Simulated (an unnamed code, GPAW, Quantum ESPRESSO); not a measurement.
## Angle-resolved view of monolayer T-CdI2

Aim: the bands that angle-resolved photoemission would see on monolayer T-CdI2, and the vacuum level.

Method: DFT, PBEsol, plane-wave PAW, default files, scalar-relativistic, in the first sound run; inputs show where later runs differ, in the unnamed code, Quantum ESPRESSO 7.5 and GPAW 26.7.0.

**1. Starting point**

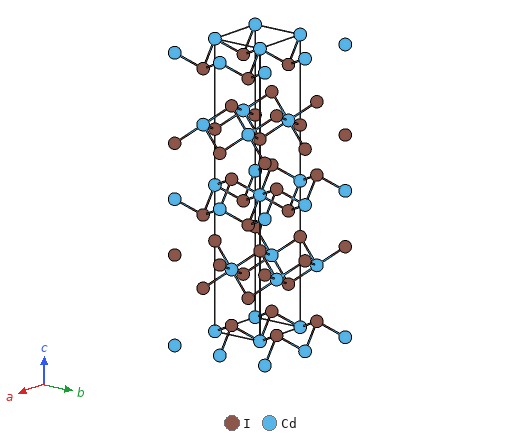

Start, viewed from a free direction; iodine brown, cadmium blue. 2×2×1 cells are drawn. Bonds to atoms that aren't drawn are left out. Some periodic images of atoms are drawn too.

**2. The crystal that the slab is cut from**

The crystal itself, as given and without relaxation, is the reference for what the surface changes.

input.yaml

```yaml
crystal:
  lattice:
    - [4.2862280072, 0.0, 0.0]
    - [-2.1431140036, 3.7119823406, 0.0]
    - [0.0, 0.0, 29.10699078]
  atoms:
    - { symbol: I, position: [0.3333333333, 0.6666666667, 0.05889746] }
    - { symbol: I, position: [0.6666666667, 0.3333333333, 0.19086636] }
    - { symbol: I, position: [0.6666666667, 0.3333333333, 0.94110254] }
    - { symbol: I, position: [0.3333333333, 0.6666666667, 0.80913364] }
    - { symbol: I, position: [0.3333333333, 0.6666666667, 0.55890246] }
    - { symbol: I, position: [0.0, 0.0, 0.69083059] }
    - { symbol: I, position: [0.6666666667, 0.3333333333, 0.44109754] }
    - { symbol: I, position: [0.0, 0.0, 0.30916941] }
    - { symbol: Cd, position: [0.0, 0.0, 0.5] }
    - { symbol: Cd, position: [0.3333333333, 0.6666666667, 0.25005341] }
    - { symbol: Cd, position: [0.6666666667, 0.3333333333, 0.74994659] }
    - { symbol: Cd, position: [0.0, 0.0, 0.0] }
kpoints:
  mp_grid: { grid: [6, 6, 1] }
scf:
  occupations: { method: fermi_dirac, width: 0.02 }
  n_extra_bands: 23
hamiltonian:
  xc: pbesol
  pseudopotentials: { kind: paw }
output:
  forces: true
  stress: true
  efg: { contact_densities: true }
  dos:
    projected: true
    de: 0.05
    e_range: [-30, 12]
    nscf_kmesh: { grid: [12, 12, 2] }
```

Run with:

```console
$ dft run input.yaml --threads 4 --pin off --max-ram 12288MiB --backend cpu --events-out ev --progress --plain --runs-dir out
```

Numbers of over 12 decimals in the logs are rounded to 6 here.

What it wrote:

```text
scf.n_extra_bands = 23 over 108 filled bands (N_el = 216.0): the run solves 131 bands
Cd, I: output.efg is read without spin–orbit coupling, which moves field gradients at and beside such atoms by some per cent and up to a factor of two; PAW files take it under magnetization.noncollinear and magnetization.spin_orbit
Engine: dft, x86_64-unknown-linux-gnu
Pseudopotentials: kind: paw
Pseudopotential: I, paw, valence charge 17, recommended cutoff 420 eV (normal), I.paw
Pseudopotential: Cd, paw, valence charge 20, recommended cutoff 420 eV (normal), Cd.paw
Functional definition: PBEsol
  exchange = pbesol_x
  correlation = pbesol_c
Crystal: 12 atoms, lattice volume = 463.104 Å³
Basis set: ecut = 420 eV, 9007 PW (Γ), exchange–correlation on 60×60×400 points (8 copies of the dense FFT grid, shifted against one another)
Bands: 131, of which v1, the nominal top of the filled ones, is band 108 counted from 1 (107 counted from 0)
Symmetry: 12 space group operations
Space group: P-3m1 (ITA 164), of the structure as read, at distance tolerance 7.7e-5 Å
k-points: 7 of 36
Non-local potential: I, projectors of the file, l = 0: 2, l = 1: 2, l = 2: 2, l = 3: 2
Non-local potential: Cd, projectors of the file, l = 0: 3, l = 1: 2, l = 2: 2, l = 3: 1
PAW form: soft (Blöchl's): semilocal exchange-correlation on the pseudo side does not see the compensation charge
PAW frozen core: I, regenerated for the run's functional, and the local potential with it (the file was generated under x = pbe(κ = 0.804, μ = 0.219515), c = pbe(β = 0.066725))
PAW frozen core: Cd, regenerated for the run's functional, and the local potential with it (the file was generated under x = pbe(κ = 0.804, μ = 0.219515), c = pbe(β = 0.066725))
PAW one-centre angular grid: I, 590 points (default); XC on 64 Gauss nodes
PAW one-centre angular grid: Cd, 590 points (default); XC on 64 Gauss nodes
Initial density: superposition of atomic densities (neutral atoms: chi_scale 0, normalization atom), corrected by the library's trained network
Initial wavefunctions: pseudopotential atomic-orbital guess
Functional: x = pbesol(κ = 0.804, μ = 0.123457), c = pbesol(β = 0.046)
SCF iter   1: F=—  HF=-92201.233326 eV  |F-HF|=—  |Δ(HF+E_count)|=         —  Δρ=3.07e-3  dr2=5.61e-2  ethr=1.77e-3  ⟨swp⟩=7.3  Hψ=3654  notcnv=0  defer=19
preconditioner: auto → Resta (q_TF=auto, 2.403 Å⁻¹)  ε∞=3.4  [insulator: Δε(μ)=2.234 eV  Ē_g=11.265 eV  σ=0.020 eV  W_gap=1.00  n_scr=112 (ndim 8)  ℏωp=17.6 eV  f_vac=0.196  D(μ)=0.00/eV (n_scr^D=0)  ε∞_Penn≈3.4]
SCF iter   2: F=—  HF=-92201.219474 eV  |F-HF|=—  |Δ(HF+E_count)|=   1.39e-2  Δρ=1.27e-3  dr2=1.11e-2  ethr=2.60e-5  ⟨swp⟩=2.1  Hψ=1428  notcnv=0  defer=129
SCF iter   3: F=—  HF=-92201.218008 eV  |F-HF|=—  |Δ(HF+E_count)|=   1.47e-3  Δρ=3.19e-4  dr2=4.73e-4  ethr=5.16e-6  ⟨swp⟩=2.0  Hψ=1148  notcnv=0  defer=129
SCF iter   4: F=—  HF=-92201.218157 eV  |F-HF|=—  |Δ(HF+E_count)|=   1.49e-4  Δρ=1.41e-4  dr2=9.69e-5  ethr=2.19e-7  ⟨swp⟩=2.0  Hψ=1112  notcnv=0  defer=129
SCF iter   5: F=—  HF=-92201.217679 eV  |F-HF|=—  |Δ(HF+E_count)|=   4.78e-4  Δρ=3.43e-5  dr2=9.56e-6  ethr=4.49e-8  ⟨swp⟩=2.0  Hψ=1140  notcnv=0  defer=129
SCF iter   6: F=—  HF=-92201.217683 eV  |F-HF|=—  |Δ(HF+E_count)|=   4.16e-6  Δρ=1.12e-5  dr2=1.68e-6  ethr=4.43e-9  ⟨swp⟩=2.0  Hψ=1345  notcnv=0  defer=129
SCF iter   7: F=—  HF=-92201.217684 eV  |F-HF|=—  |Δ(HF+E_count)|=   6.95e-7  Δρ=5.87e-6  dr2=5.82e-7  ethr=7.76e-10  ⟨swp⟩=2.0  Hψ=1134  notcnv=0  defer=129
SCF iter   8: F=-92201.217684 eV  HF=-92201.217684 eV  |F-HF|=1.65e-8  |Δ(HF+E_count)|=   2.60e-8  Δρ=1.65e-6  dr2=2.33e-8  ethr=4.63e-11  ⟨swp⟩=12.0  Hψ=5295  notcnv=0
SCF 1 converged in 8 iterations: F = -92201.217684 eV  dr2 = 2.33e-8
  greatest PAW one-centre occupation: 1.000 electrons in one spin orbital (limit 2), on the Cd atom at site 11 (counted from 0), in its partial waves of l = 0
NSCF: frozen V_eff on 38 k-points
SCF converged after 8 iterations
Free energy (F): -92201.217684 eV
Harris-Foulkes:  -92201.217684 eV  (|F-HF|=1.65e-8)
Internal energy: -92201.217684 eV  (E = F + TS)
E sigma→0 (E₀):  -92201.217684 eV
Fermi energy:    6.253045 eV
--- Per-component energies (eV) ---
  E_band       = -5246.874483
  E_kinetic    = 3526.672947
  E_local      = -36053.626277  (includes V_loc(G=0)·N_el)
  E_nonlocal   = -561.247743
  E_hartree    = 17621.460237
  E_xc         = -1712.280221
  E_vxc        = -1902.259837  (∫ρ·V_xc dr)
  E_paw        = -53950.902690  (= ΣΔE_a)
  E_vpaw       = -5499.336897  (= ΣTr[D̂ρ^β])
  E_aug_tail   = 0.000174  (compensation charges beyond the density's cutoff)
  E_ewald      = -21075.959087
  E_core_change = 4.664975  (= ΣΔE_core)
  E_smearing   = -0.000000  (= −TS)
  E_closure    = 0.000000  (closes the sum)
  Σ components = -92201.217684   (vs F -92201.217684, Δ=0.00e0)
--- Forces (eV/Å), atoms counted from 1 ---
  atom   1  I      0.00000000     0.00000000    -0.16928766
  atom   2  I      0.00000000    -0.00000000     0.20671741
  atom   3  I      0.00000000     0.00000000     0.16928766
  atom   4  I      0.00000000     0.00000000    -0.20671741
  atom   5  I      0.00000000     0.00000000    -0.17170010
  atom   6  I      0.00000000     0.00000000     0.20049851
  atom   7  I      0.00000000     0.00000000     0.17170010
  atom   8  I      0.00000000     0.00000000    -0.20049851
  atom   9  Cd    -0.00000000     0.00000000     0.00000000
  atom  10  Cd     0.00000000    -0.00000000    -0.00619006
  atom  11  Cd     0.00000000    -0.00000000     0.00619006
  atom  12  Cd     0.00000000     0.00000000     0.00000000
  max |Σ_I F_I| component: 1.19e-17 eV/Å
--- Stress (GPa, compression-positive) ---
       -1.269993       0.000000       0.000000
        0.000000      -1.269993       0.000000
        0.000000       0.000000      -1.138260
  P = ⅓ Tr σ = -1.2261 GPa (-12.261 kbar)
--- PAW observables at the nuclei: V_zz in 10²¹ V/m², potentials from the cell's mean, atoms counted from 1 ---
  atom   1  I  V_zz =    -6.451753   η = 0.0000   by run symmetry: allowed
            electrostatic potential = -8886.859919 V   contact ρ = 1601688.688704 e/Å³
  atom   2  I  V_zz =    -6.116374   η = 0.0000   by run symmetry: allowed
            electrostatic potential = -8886.859029 V   contact ρ = 1601688.765287 e/Å³
  atom   3  I  V_zz =    -6.451753   η = 0.0000   by run symmetry: allowed
            electrostatic potential = -8886.859919 V   contact ρ = 1601688.688704 e/Å³
  atom   4  I  V_zz =    -6.116374   η = 0.0000   by run symmetry: allowed
            electrostatic potential = -8886.859029 V   contact ρ = 1601688.765287 e/Å³
  atom   5  I  V_zz =    -6.668370   η = 0.0000   by run symmetry: allowed
            electrostatic potential = -8886.851501 V   contact ρ = 1601688.657244 e/Å³
  atom   6  I  V_zz =    -6.114869   η = 0.0000   by run symmetry: allowed
            electrostatic potential = -8886.855007 V   contact ρ = 1601688.795156 e/Å³
  atom   7  I  V_zz =    -6.668370   η = 0.0000   by run symmetry: allowed
            electrostatic potential = -8886.851501 V   contact ρ = 1601688.657244 e/Å³
  atom   8  I  V_zz =    -6.114869   η = 0.0000   by run symmetry: allowed
            electrostatic potential = -8886.855007 V   contact ρ = 1601688.795156 e/Å³
  atom   9  Cd V_zz =    +0.190463   η = 0.0000   by run symmetry: allowed
            electrostatic potential = -7702.562411 V   contact ρ = 1034361.958303 e/Å³
  atom  10  Cd V_zz =    +0.124390   η = 0.0000   by run symmetry: allowed
            electrostatic potential = -7702.565568 V   contact ρ = 1034361.904181 e/Å³
  atom  11  Cd V_zz =    +0.124390   η = 0.0000   by run symmetry: allowed
            electrostatic potential = -7702.565568 V   contact ρ = 1034361.904181 e/Å³
  atom  12  Cd V_zz =    +0.191257   η = 0.0000   by run symmetry: allowed
            electrostatic potential = -7702.571222 V   contact ρ = 1034362.008070 e/Å³
--- Band table (eV; the first three rows and the last of 7) ---
  k-point 0: bands = [... 104 lower, 5.0678, 5.0678, 5.0963, 5.0963, 7.4748, 7.9550, 7.9635, 8.3976, ... 19 higher]
  k-point 1: bands = [... 104 lower, 5.0005, 5.0551, 5.0577, 5.1054, 8.2160, 8.3599, 8.3718, 8.4910, ... 19 higher]
  k-point 2: bands = [... 104 lower, 4.8655, 4.9425, 4.9427, 5.0133, 7.7702, 7.8901, 7.8984, 8.0080, ... 19 higher]
  k-point 6: bands = [... 104 lower, 4.5222, 4.5222, 4.6814, 4.6814, 8.1280, 8.1280, 8.1302, 8.1691, ... 19 higher]
```

It took 35 s on 4 threads of Intel Xeon Platinum 8488C (Sapphire Rapids), shared host; peak memory 2.1 GiB.

In the SCF lines HF is the Harris–Foulkes energy and dr2 the Hartree energy of the density residual, in eV; the loop may stop once dr2 is under the threshold and the program's other checks hold. Hψ counts applications of the Hamiltonian.

This step gave:

| Item | Value |
| --- | --- |
| free energy | -92201.2177 eV |
| Fermi energy | 6.253 eV |
| symmetry operations | 12 |
| pressure | -1.226 GPa |
| gap on the k-mesh | 2.274 eV |
| zero of energy | valence-band maximum |
| share of occupied states in no projected shell | 0.0094 of the occupied states in the window |

The DOS has structure finer than the step of the table below, so its rows give means over 1 eV, whole bins alone (the curve runs from -13.4 to 7.48 eV). Peaks (eV: height): total -11.3: 74.3, -7.3: 161, -0.3: 31.7, 6.7: 22.0; I 5p -3.6: 12.3, -2.5: 11.4, -1.4: 17.9, -0.3: 30.7; Cd 4d -7.3: 158; I 5s -11.3: 71.4; Cd 5s -3.6: 7.98, -3.4: 4.95, 3.0: 7.99.

* holds the states left over by the projection beside any projected weight of its own. DOS against E, zero at the valence-band maximum; means over each step; values in states/eV/cell:

```
E (eV)   total    I 5p    Cd 4d     I 5s   Cd 5s   Cd 5p*
   -12    3.95  0.0349   0.0204     3.53   0.357  0.00400
   -11    12.1  0.0492    0.331     11.5   0.109   0.0201
   -10       0       0        0        0       0        0
    -9       0       0        0        0       0        0
    -8   0.725  0.0206    0.701  0.00269  1.7e-4   7.1e-4
    -7    39.3   0.596     38.3    0.331  0.0177   0.0243
    -6       0       0        0        0       0        0
    -5       0       0        0        0       0        0
    -4    4.55    2.69   0.0519    0.101    1.68   0.0244
    -3    6.38    4.88   0.0457    0.239    1.09    0.123
    -2    10.4    9.83   0.0844   0.0282  0.0489    0.363
    -1    15.3    14.7    0.182   0.0268  0.0596    0.363
     0    11.4    11.1    0.251  0.00368  0.0118   0.0782
     1       0       0        0        0       0        0
     2   0.375   0.135   5.0e-4  0.00379   0.201   0.0341
     3    7.62    2.93  0.00574    0.148    3.89    0.651
     4  0.0362  3.0e-4        0   8.1e-5  4.9e-5   0.0357
     5    5.32   0.151   5.7e-4   0.0135   0.119     5.04
     6    11.2   0.302  0.00166  0.00833  0.0801     10.8
```

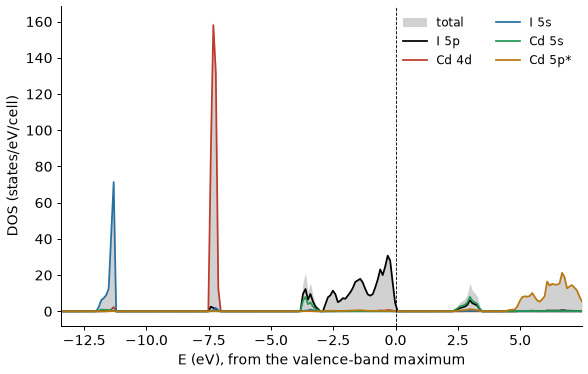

DOS, plotted against E.

Maxima picked by a test of local sharpness, so broad peaks and shoulders can be missing; peaks within 0.45 eV of a curve's cut are left out. Valence peaks, by row:

```
photon energy (eV)  binding energy (eV)  height (% of the maximum within 13 eV)  main shell  its share (%)
              21.2                 7.29                                   79.83       Cd 4d           95.5
              21.2                 3.54                                   28.69        I 5p          98.59
              21.2                 2.49                                   34.02        I 5p          99.13
              21.2                 1.44                                   64.23        I 5p           99.4
              21.2               0.3405                                     100        I 5p          99.16
               100                11.39                                   16.76        I 5s           93.4
               100                 7.29                                     100       Cd 4d          99.21
               100                 3.54                                   4.699        I 5p           48.3
               100                 1.44                                   5.511        I 5p          92.96
               100               0.3405                                   9.012        I 5p          88.29
               150                11.39                                   42.14        I 5s          96.76
               150                 7.29                                     100       Cd 4d          97.85
               150                 3.54                                   12.08        I 5p          54.74
               150                 2.49                                   8.409        I 5p          93.77
               150                 1.44                                   15.51        I 5p          96.25
               150               0.3405                                    24.3        I 5p          95.39
              1487                11.39                                   13.53        I 5s          91.95
              1487                 7.29                                     100       Cd 4d          99.11
              1487                 3.54                                   5.775        I 5p          67.34
              1487                 2.49                                   4.988        I 5p          92.98
              1487                 1.44                                   9.166        I 5p          95.77
              1487               0.3405                                   14.69        I 5p          92.82
              9252                11.39                                     100        I 5s          98.48
              9252                 7.29                                   63.16       Cd 4d          91.83
              9252                 3.54                                    27.1        I 5p          58.11
              9252                 2.49                                   19.53        I 5p          96.15
              9252                 1.44                                    36.4        I 5p          97.68
              9252               0.3405                                   56.08        I 5p          98.46
```

Recipe: projected DOS times atomic cross section and asymmetry factor (unpolarised light, 90° from the beam), occupied states only, Fermi edge at 300 K, a Lorentzian width of 0.05 eV growing by 0.03 eV per eV of binding energy, and a resolution of 0.35 eV. Curves are cut 10 eV under the photon energy, above any shell that the free atom's threshold puts out of reach, or at the lower edge of the window: 10.3 eV at 21.2 eV, 13.4 eV at 100 eV, 13.4 eV at 150 eV, 13.4 eV at 1486.7 eV and 13.4 eV at 9251.7 eV. Matrix elements of the solid and inelastic losses aren't modelled, nor non-dipole terms, which matter above 3 keV.

How the area divides among the shells (%):

```
shell  21.2 eV  100 eV  150 eV  1486.7 eV  9251.7 eV
 I 5s      0.0    14.6    25.1       10.9       38.5
 I 5p     76.7    14.2    27.2       22.8       41.3
Cd 5s      0.0     1.3     2.2        0.9        3.0
Cd 4d     23.1    69.8    45.4       65.3       17.1
```

(Part 1 of 7 ends here.)

[Logs are printed without paths, hosts, clocks, repeated set-up lines and the standing remarks that a program may print on its own settings, such as how far it seeks lower states.]

[Hosts, paths, dates, database ids (printed as entryN), source tags and the programs' standing remarks are cut or masked in the printed files.]

[Maps of the electrostatic potential energy from the unnamed code leave out the sawtooth potential of an applied field or a dipole correction, so their vacuum need not be flat; work functions include it.]
